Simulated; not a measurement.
## KThCuS3, mode at q = (-0.5, -0.5, 0) of 10.4i cm⁻¹, pattern of space group no. 62: energy from the parent against largest atomic shift, fitted and tested on a withheld row

System: KThCuS3, mode at q = (-0.5, -0.5, 0) of 10.4i cm⁻¹, pattern of space group no. 62, 4 K, 4 Th, 4 Cu and 12 S in the cell. Cell as run: a = 4.044, b = 10.489, c = 14.043 Å, angles 90.0, 90.0, 90.0°, 24 atoms. From the study “What KThCuS3 (Cmcm) distorts into”.

Method: DFT PBEsol, scalar-relativistic, plane waves, PAW. Settings shared by all rows: cutoff 420 eV. How so shallow a well moves with the k mesh was not tested. Each path keeps the symmetry of its pattern, so a lower phase may lie along a pattern not tried. The volume was held at that of the database entry and not relaxed, so the modes belong to a cell under -0.63 GPa at this level. Spin-orbit coupling is left out, which can matter for the heavy elements here.

Results; the value marked ? is withheld:

```csv
largest atomic shift (Å),energy from the parent (meV/atom)
0,0.00
0.04,-0.01
0.08,-0.04
0.14,-0.11
0.22,-0.11
0.32,0.41
0.45,3.29
0.6,?
```

Q: Fit the rows given and predict the energy from the parent at largest atomic shift = 0.6 Å.

**Law.** Measured from the parent, where it is zero, the energy is expanded in even powers of the amplitude, as for a mode whose two signs are alike. In symbols, E = c2 u² + c4 u⁴ + c6 u⁶, with energy from the parent in meV/atom.

**Fit.** Least squares on 6 rows gives c2 = -7.6902, c4 = 110.069 and c6 = 40.191.

```csv
largest atomic shift (Å),computed,fit,computed − fit
0.04,-0.01,-0.012,0.002
0.08,-0.04,-0.045,0.005
0.14,-0.11,-0.108,-0.002
0.22,-0.11,-0.110,0.000
0.32,0.41,0.410,0.000
0.45,3.29,3.290,0.000
```

The quadratic term is negative, so the parent is unstable along this mode; the fit's minimum lies at u = 0.185 Å, 0.133 meV/atom down.

**Prediction.** At largest atomic shift = 0.6 Å the law predicts 13.372 meV/atom. The computed value is 13.35 meV/atom, 0.022 below the prediction (0.2 % of it). The row lies beyond the fitted rows, so this is an extrapolation. The miss is 9.7 times the rms residual of the fit, 0.002.

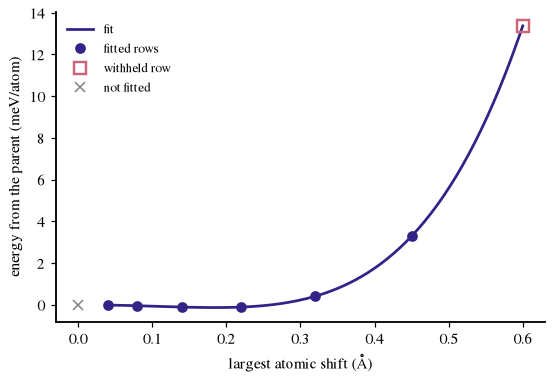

The rows, the fitted law and the withheld row.

Measured cost of this study's runs, whether or not they are used above (PBEsol, KThCuS3, cutoff 420 eV), all on 1 × NVIDIA GB200 with 16 threads of Arm Neoverse V2, shared host:

| run | atoms | k-mesh | q-mesh | runs | wall time |
| --- | --- | --- | --- | --- | --- |
| SCF | 12 | 6×6×2 | – | 1 | 2.4 s |
| cell relaxation | 12 | 6×6×4 | – | 1 | 7.7 s |
| cell relaxation | 12 | 8×8×4 | – | 1 | 8.2 s |
| DFPT phonons | 12 | 8×8×4 | – | 1 | 45 s |
| DFPT phonons | 12 | 8×8×4 | 4×4×1 | 1 | 60 s |
| SCF | 24 | 6×4×2 | – | 8 | 2.1 to 3.9 s each |

[Logs are printed without paths, hosts, clocks, repeated set-up lines and the standing remarks that a program may print on its own settings, such as how far it seeks lower states.]

[Hosts, paths, dates, database ids (printed as entryN), source tags and the programs' standing remarks are cut or masked in the printed files.]
